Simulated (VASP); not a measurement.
# ZnS: electron bands, by element

Sphalerite (ZnS), cubic, space group F4̄3m (No. 216), with a = 5.409 Å. Computed with LDA in VASP (a plane-wave cutoff of 350 eV and 10 × 10 × 10 k-points). The size of the dots shows how much of each state lies on each element, as shares of the weight projected on atoms.

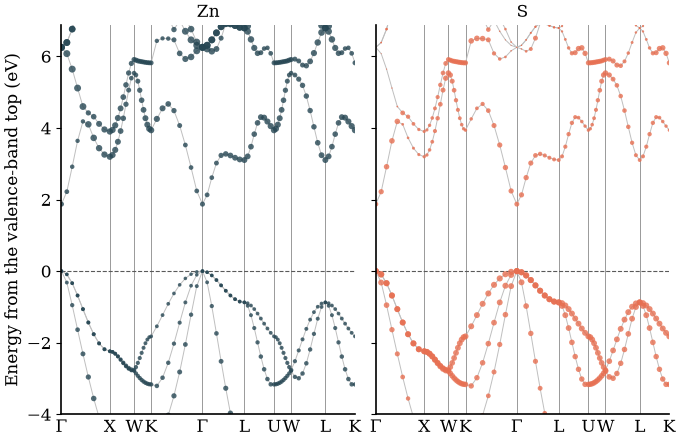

At the valence-band top, at Γ, 75 % of the weight lies on S and 25 % on Zn. At the conduction-band bottom, at Γ, 51 % of the weight lies on Zn and 49 % on S. Both band edges lie at Γ on this path. The gap is 1.87 eV and direct on this path, to within 0.01 eV. Gaps from LDA tend to fall short of measured ones, often by a third or more.

Run time: 4 s on 4 MPI ranks of Intel Xeon 6975P-C (Granite Rapids), shared host (VASP, SCF and bands, LDA, ZnS, 2 atoms, k-mesh 10×10×10, cutoff 350 eV).
